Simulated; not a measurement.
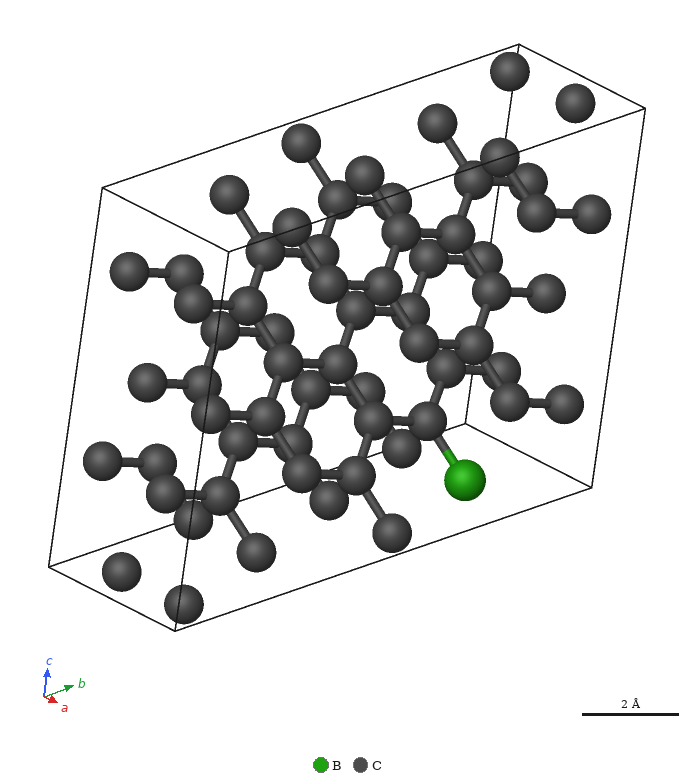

**Figure 1.** The structure as given in the input (ball-and-stick view of the cell of the calculation, seen slightly off an axis). An atom can appear more than once, as a periodic image. Near neighbours in the periodic cell (some may lie outside the picture): B has 3 C at 1.48 Å; C has 3 C at 1.40 to 1.43 Å; C has 1 B at 1.48 Å and 2 C at 1.40 Å.

**Single-point calculation of BC63 (part 1 of 3)**

The run: single-point calculation of BC63 (defect cell, 64 atoms in the cell). Method and program: DFT PBE, scalar-relativistic, plane waves, PAW, spin-polarised.

The structure derives from an entry of the Crystallography Open Database.

Input
```yaml
crystal:
  lattice:
    - [0.0, -4.254, -6.696]
    - [-4.912, 4.254, -6.696]
    - [4.912, 4.254, -6.696]
  atoms:
    - { symbol: B, position: [0.6670191656, 0.7917151575, 0.0419445009], spin: 0.2 }
    - { symbol: C, position: [0.4153815846, 0.790400599, 0.2945225813] }
    - { symbol: C, position: [0.1666646529, 0.7917993523, 0.5417543962] }
    - { symbol: C, position: [0.9195684993, 0.7903575532, 0.7904939644] }
    - { symbol: C, position: [0.4182315999, 0.5412236653, 0.0414244815] }
    - { symbol: C, position: [0.1682327111, 0.5411934467, 0.2913760672] }
    - { symbol: C, position: [0.9181813394, 0.541190367, 0.541408019] }
    - { symbol: C, position: [0.6681794317, 0.5412694962, 0.7914656988] }
    - { symbol: C, position: [0.1667420899, 0.291587692, 0.0419806356] }
    - { symbol: C, position: [0.9167162814, 0.2922055276, 0.2914905456] }
    - { symbol: C, position: [0.6670722412, 0.2915430896, 0.5416852037] }
    - { symbol: C, position: [0.4166629211, 0.2919401117, 0.7916503958] }
    - { symbol: C, position: [0.9179840178, 0.0410269261, 0.0412566045] }
    - { symbol: C, position: [0.6675141697, 0.040830875, 0.2910304678] }
    - { symbol: C, position: [0.417708688, 0.0409745449, 0.5411142552] }
    - { symbol: C, position: [0.1681682811, 0.041151862, 0.7913584779] }
    - { symbol: C, position: [0.1684136015, 0.7913189742, 0.0415143067] }
    - { symbol: C, position: [0.9180711289, 0.791111017, 0.2912619882] }
    - { symbol: C, position: [0.6679620011, 0.7910610202, 0.541263098] }
    - { symbol: C, position: [0.4182574779, 0.791245675, 0.7914317256] }
    - { symbol: C, position: [0.9195383502, 0.5402783384, 0.0405825407] }
    - { symbol: C, position: [0.6657312247, 0.540164467, 0.2944058941] }
    - { symbol: C, position: [0.4165650254, 0.5414048515, 0.5421810464] }
    - { symbol: C, position: [0.1673823495, 0.5413247297, 0.7915036986] }
    - { symbol: C, position: [0.6678275068, 0.2909986281, 0.0411823177] }
    - { symbol: C, position: [0.4176690691, 0.2908935446, 0.2911481827] }
    - { symbol: C, position: [0.1679136581, 0.2910806925, 0.5412844698] }
    - { symbol: C, position: [0.9180894862, 0.2911583109, 0.7913501203] }
    - { symbol: C, position: [0.4154447317, 0.0442731116, 0.0406689788] }
    - { symbol: C, position: [0.1674678573, 0.0414225983, 0.2915773299] }
    - { symbol: C, position: [0.9167055226, 0.0412790761, 0.5424704006] }
    - { symbol: C, position: [0.6658147976, 0.0442206752, 0.7903957009] }
    - { symbol: C, position: [0.332973386, 0.9585751955, 0.2088373285] }
    - { symbol: C, position: [0.0834839495, 0.9582522739, 0.4587295451] }
    - { symbol: C, position: [0.8335928959, 0.9585476474, 0.7082643419] }
    - { symbol: C, position: [0.5799165475, 0.9654231615, 0.9552428593], spin: 0.2 }
    - { symbol: C, position: [0.0849434188, 0.7080235851, 0.2081525555] }
    - { symbol: C, position: [0.8346517356, 0.7078632627, 0.4580232364] }
    - { symbol: C, position: [0.5847130447, 0.7079068709, 0.7081098318] }
    - { symbol: C, position: [0.3351088525, 0.708104611, 0.9582991357] }
    - { symbol: C, position: [0.8335459247, 0.4579988791, 0.2087539367] }
    - { symbol: C, position: [0.5830668609, 0.4573398721, 0.4597694253] }
    - { symbol: C, position: [0.3332894247, 0.4583194277, 0.7085635403] }
    - { symbol: C, position: [0.0846501688, 0.4572625811, 0.9583693854] }
    - { symbol: C, position: [0.5841192562, 0.2075102912, 0.207786015] }
    - { symbol: C, position: [0.334340485, 0.2076523742, 0.4578556877] }
    - { symbol: C, position: [0.0846519496, 0.2078572406, 0.7080238643] }
    - { symbol: C, position: [0.8345230376, 0.2077579112, 0.9579882024] }
    - { symbol: C, position: [0.8342468463, 0.9575737595, 0.2077699146] }
    - { symbol: C, position: [0.5842065252, 0.95763188, 0.4577500529] }
    - { symbol: C, position: [0.3346079619, 0.9578106074, 0.708049801] }
    - { symbol: C, position: [0.0848751541, 0.9579282464, 0.958181417] }
    - { symbol: C, position: [0.5798223524, 0.7050220528, 0.2155967049], spin: 0.2 }
    - { symbol: C, position: [0.332124242, 0.7081488274, 0.4598941823] }
    - { symbol: C, position: [0.08463947, 0.7081728477, 0.7074345655] }
    - { symbol: C, position: [0.8404178098, 0.705005511, 0.9551757153], spin: 0.2 }
    - { symbol: C, position: [0.334603171, 0.4578528253, 0.2080012475] }
    - { symbol: C, position: [0.0847130929, 0.4578527837, 0.458092735] }
    - { symbol: C, position: [0.8347336322, 0.4579245567, 0.7081249904] }
    - { symbol: C, position: [0.584645245, 0.4578810816, 0.9580630757] }
    - { symbol: C, position: [0.0835510679, 0.2085442272, 0.2083864512] }
    - { symbol: C, position: [0.8330403503, 0.2086122893, 0.4587700801] }
    - { symbol: C, position: [0.5831566048, 0.209602935, 0.7075295737] }
    - { symbol: C, position: [0.3322297118, 0.2096810664, 0.958403057] }
magnetization:
  spin_polarized: true
basis:
  ecutwfc: 420
  fft_grid_basis: typed
kpoints:
  mp_grid: { grid: [2, 2, 2] }
hamiltonian:
  xc: pbe
  pseudopotentials: { kind: paw }
scf:
  occupations: { method: gaussian, width: 0.05 }
output:
  forces: true
  stress: false
  eigenvalues: true
  bader: true
  write_density: true
  volumetric_format: npy
  populations: true
```

Run on 4 threads of Arm Neoverse V2, 24 GiB of memory available, shared host.

Run as:
```bash
dft run input.yaml --threads 4 --pin off --max-ram 10240MiB --backend cpu --events-out ev --progress --plain --runs-dir out
```

What the program printed
```
Engine: dft, aarch64-unknown-linux-gnu
Pseudopotentials: kind: paw
Pseudopotential: B, paw, valence charge 3, recommended cutoff 420 eV (normal), B.paw
Pseudopotential: C, paw, valence charge 4, recommended cutoff 420 eV (normal), C.paw
Functional definition: PBE
  parameter kappa = 0.804
  parameter beta = 0.06672455060314922
  exchange = pbe_x(kappa = kappa, mu = beta*pi^2/3)
  correlation = pbe_c(beta = beta)
Crystal: 64 atoms, lattice volume = 559.669 Å³
Basis set: ecut = 420 eV, 10989 PW (Γ), exchange–correlation on 108×128×128 points (8 copies of the dense FFT grid, shifted against one another)
Bands: 192, of which v1, the nominal top of the filled ones, is band 128 counted from 1 (127 counted from 0)
Symmetry: 1 space group operations
Space group: P1 (ITA 1), of the structure as read, at distance tolerance 8.2e-5 Å
Magnetic group: BNS 1.1 (UNI 1), of the structure as read, at distance tolerance 8.2e-5 Å
k-points: 8
Non-local potential: B, projectors of the file, l = 0: 2, l = 1: 2, l = 2: 1
Non-local potential: C, projectors of the file, l = 0: 2, l = 1: 2, l = 2: 1
PAW form: soft (Blöchl's): semilocal exchange-correlation on the pseudo side does not see the compensation charge
PAW one-centre angular grid: B, 110 points (default); XC on 64 Gauss nodes
PAW one-centre angular grid: C, 110 points (default); XC on 64 Gauss nodes
Starting moments: Σ|m| = 0.8 μB on 4 of 64 sites
Initial wavefunctions: pseudopotential atomic-orbital guess
Functional: x = pbe(κ = 0.804, μ = 0.2195149727645171), c = pbe(β = 0.06672455060314922)
SCF iter   1: F=—  HF=-15999.155151 eV  |F-HF|=—  |Δ(HF+E_count)|=         —  Δρ=6.81e-2 (↑6.67e-2 ↓6.81e-2)  dr2=9.26e1  dr2_m=4.18e-2  M=0.252 μB ∫|m|=0.303 μB  β_m=0.30  ethr=3.10e-3  ⟨swp⟩=6.8  Hψ=14295  notcnv=0  defer=468
preconditioner: auto → Kerker (q_TF=auto, 2.393 Å⁻¹)  [metal: Δε(μ)=0.028 eV  Ē_g=16.321 eV  σ=0.050 eV  W_gap=0.31  n_scr=132 (ndim 8)  ℏωp=25.1 eV  f_vac=0.000  D(μ)=13.04/eV (n_scr^D=80)]
spin=Collinear: Kerker preconditioning applied to the charge; magnetization (m = ρ↑ − ρ↓) channel mixes plain (no charge-response kernel on spin).
SCF iter   2: F=—  HF=-15985.354538 eV  |F-HF|=—  |Δ(HF+E_count)|=    1.38e1  Δρ=5.07e-2 (↑4.96e-2 ↓5.07e-2)  dr2=5.56e1  dr2_m=2.08e-2  M=0.243 μB ∫|m|=0.298 μB  β_m=0.30  ethr=3.10e-3  ⟨swp⟩=2.6  Hψ=5238  notcnv=0  defer=954
SCF iter   3: F=—  HF=-15962.015601 eV  |F-HF|=—  |Δ(HF+E_count)|=    2.33e1  Δρ=1.10e-2 (↑1.10e-2 ↓1.08e-2)  dr2=2.47e0  dr2_m=1.08e-2  M=0.200 μB ∫|m|=0.245 μB  β_m=0.30  ethr=3.10e-3  ⟨swp⟩=3.0  Hψ=4317  notcnv=0  defer=954
SCF iter   4: F=—  HF=-15962.514016 eV  |F-HF|=—  |Δ(HF+E_count)|=   4.98e-1  Δρ=7.91e-3 (↑7.91e-3 ↓7.75e-3)  dr2=1.41e0  dr2_m=6.13e-3  M=0.181 μB ∫|m|=0.220 μB  β_m=0.30  ethr=9.67e-4  ⟨swp⟩=1.2  Hψ=3540  notcnv=0  defer=954
SCF iter   5: F=—  HF=-15962.840820 eV  |F-HF|=—  |Δ(HF+E_count)|=   3.27e-1  Δρ=3.32e-3 (↑2.61e-3 ↓3.32e-3)  dr2=2.15e-1  dr2_m=3.26e-3  M=0.160 μB ∫|m|=0.198 μB  β_m=0.30  ethr=5.52e-4  ⟨swp⟩=2.0  Hψ=3968  notcnv=0  defer=954
SCF iter   6: F=—  HF=-15962.905271 eV  |F-HF|=—  |Δ(HF+E_count)|=   6.45e-2  Δρ=2.20e-3 (↑1.84e-3 ↓2.20e-3)  dr2=8.92e-2  dr2_m=1.81e-3  M=0.146 μB ∫|m|=0.188 μB  β_m=0.30  ethr=8.43e-5  ⟨swp⟩=2.4  Hψ=3230  notcnv=0  defer=954
SCF iter   7: F=—  HF=-15962.984367 eV  |F-HF|=—  |Δ(HF+E_count)|=   7.91e-2  Δρ=1.02e-3 (↑9.98e-4 ↓1.02e-3)  dr2=1.87e-2  dr2_m=1.09e-3  M=0.134 μB ∫|m|=0.168 μB  β_m=0.30  ethr=3.50e-5  ⟨swp⟩=2.0  Hψ=4588  notcnv=0  defer=954
Mixer restart at iter 7: flushing history
spin-set hold released at iteration 7 (site moments contracting): the magnetisation degrees of freedom join the quasi-Newton model from the next iteration; the mixer history was flushed
SCF iter   8: F=—  HF=-15962.993336 eV  |F-HF|=—  |Δ(HF+E_count)|=   8.97e-3  Δρ=7.97e-4 (↑7.67e-4 ↓7.97e-4)  dr2=1.42e-2  dr2_m=6.51e-4  M=0.123 μB ∫|m|=0.155 μB  β_m=0.65  ethr=7.33e-6  ⟨swp⟩=1.0  Hψ=2738  notcnv=0  defer=954
SCF iter   9: F=—  HF=-15963.004934 eV  |F-HF|=—  |Δ(HF+E_count)|=   1.16e-2  Δρ=1.82e-4 (↑1.82e-4 ↓1.74e-4)  dr2=3.44e-3  dr2_m=3.51e-5  M=0.072 μB ∫|m|=0.096 μB  β_m=0.82  ethr=5.56e-6  ⟨swp⟩=2.0  Hψ=4149  notcnv=0  defer=954
SCF iter  10: F=—  HF=-15963.004583 eV  |F-HF|=—  |Δ(HF+E_count)|=   3.51e-4  Δρ=1.50e-4 (↑1.20e-4 ↓1.50e-4)  dr2=1.09e-3  dr2_m=1.26e-5  M=0.041 μB ∫|m|=0.058 μB  β_m=0.83  ethr=1.35e-6  ⟨swp⟩=2.0  Hψ=3425  notcnv=0  defer=954
SCF iter  11: F=—  HF=-15963.004296 eV  |F-HF|=—  |Δ(HF+E_count)|=   2.87e-4  Δρ=5.70e-5 (↑5.70e-5 ↓5.21e-5)  dr2=1.01e-4  dr2_m=3.58e-6  M=0.016 μB ∫|m|=0.024 μB  β_m=0.92  ethr=4.27e-7  ⟨swp⟩=2.0  Hψ=4124  notcnv=0  defer=954
SCF iter  12: F=—  HF=-15963.004334 eV  |F-HF|=—  |Δ(HF+E_count)|=   3.84e-5  Δρ=2.97e-5 (↑1.96e-5 ↓2.97e-5)  dr2=2.36e-5  dr2_m=8.28e-7  M=0.009 μB ∫|m|=0.014 μB  β_m=0.96  ethr=3.97e-8  ⟨swp⟩=2.0  Hψ=3732  notcnv=0  defer=954
SCF iter  13: F=—  HF=-15963.003709 eV  |F-HF|=—  |Δ(HF+E_count)|=   6.25e-4  Δρ=1.41e-5 (↑1.41e-5 ↓1.04e-5)  dr2=6.42e-6  dr2_m=1.95e-7  M=0.005 μB ∫|m|=0.007 μB  β_m=0.97  ethr=9.25e-9  ⟨swp⟩=2.0  Hψ=4124  notcnv=0  defer=954
SCF iter  14: F=—  HF=-15963.003709 eV  |F-HF|=—  |Δ(HF+E_count)|=   2.95e-7  Δρ=5.86e-6 (↑5.48e-6 ↓5.86e-6)  dr2=1.65e-6  dr2_m=6.86e-8  M=0.003 μB ∫|m|=0.004 μB  β_m=0.98  ethr=2.52e-9  ⟨swp⟩=2.0  Hψ=4024  notcnv=0  defer=954
SCF iter  15: F=—  HF=-15963.003709 eV  |F-HF|=—  |Δ(HF+E_count)|=   8.44e-8  Δρ=2.20e-6 (↑2.20e-6 ↓2.05e-6)  dr2=1.68e-7  dr2_m=1.27e-8  M=0.001 μB ∫|m|=0.002 μB  β_m=0.99  ethr=6.49e-10  ⟨swp⟩=2.0  Hψ=4020  notcnv=0  defer=954
SCF iter  16: F=—  HF=-15963.003709 eV  |F-HF|=—  |Δ(HF+E_count)|=   4.34e-8  Δρ=1.26e-6 (↑1.13e-6 ↓1.26e-6)  dr2=3.49e-8  dr2_m=4.07e-9  M=0.001 μB ∫|m|=0.001 μB  β_m=1.00  ethr=3.92e-11  ⟨swp⟩=21.6  Hψ=26331  notcnv=0
SCF iter  17: F=—  HF=-15963.003709 eV  |F-HF|=—  |Δ(HF+E_count)|=   1.27e-8  Δρ=6.93e-7 (↑6.70e-7 ↓6.93e-7)  dr2=6.37e-9  dr2_m=1.12e-9  M=0.000 μB ∫|m|=0.001 μB  β_m=0.98  ethr=1.37e-11  ⟨swp⟩=3.0  Hψ=7190  notcnv=0
SCF iter  18: F=—  HF=-15963.003709 eV  |F-HF|=—  |Δ(HF+E_count)|=   3.79e-9  Δρ=3.57e-7 (↑3.57e-7 ↓3.30e-7)  dr2=1.09e-9  dr2_m=3.94e-10  M=0.000 μB ∫|m|=0.000 μB  β_m=0.99  ethr=2.50e-12  ⟨swp⟩=3.0  Hψ=6512  notcnv=0
SCF iter  19: F=-15963.003709 eV  HF=-15963.003709 eV  |F-HF|=4.00e-11  |Δ(HF+E_count)|=   1.45e-9  Δρ=2.23e-7 (↑1.71e-7 ↓2.23e-7)  dr2=3.00e-10  dr2_m=1.59e-10  M=0.000 μB ∫|m|=0.000 μB  ethr=1.00e-12  ⟨swp⟩=2.0  Hψ=5179  notcnv=0
SCF 1 converged in 19 iterations: F = -15963.003709 eV  dr2 = 3.00e-10
  greatest PAW one-centre occupation: 0.686 electrons in one spin orbital (limit 2), on the C atom at site 52 (counted from 0), in its partial waves of l = 0
```

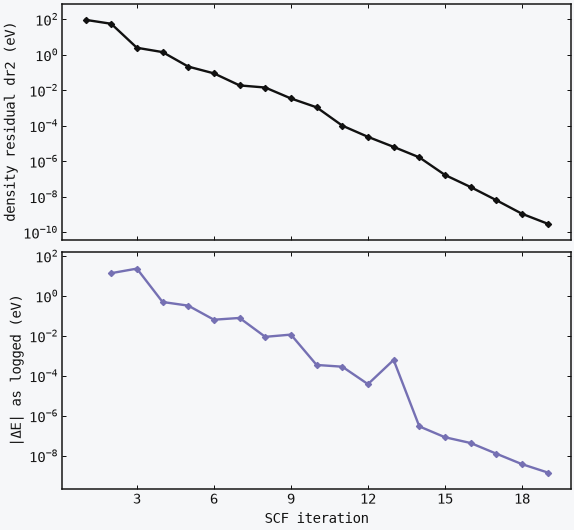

**Figure 2.** Convergence of the self-consistent field: density residual dr2 and size of the energy change against the SCF iteration. The residual falls at every step.

Timing: the run behind this (64 atoms in its input) took 5.2 min on 4 threads of Arm Neoverse V2. The machine was shared, so the time is rough. The program was a development build.
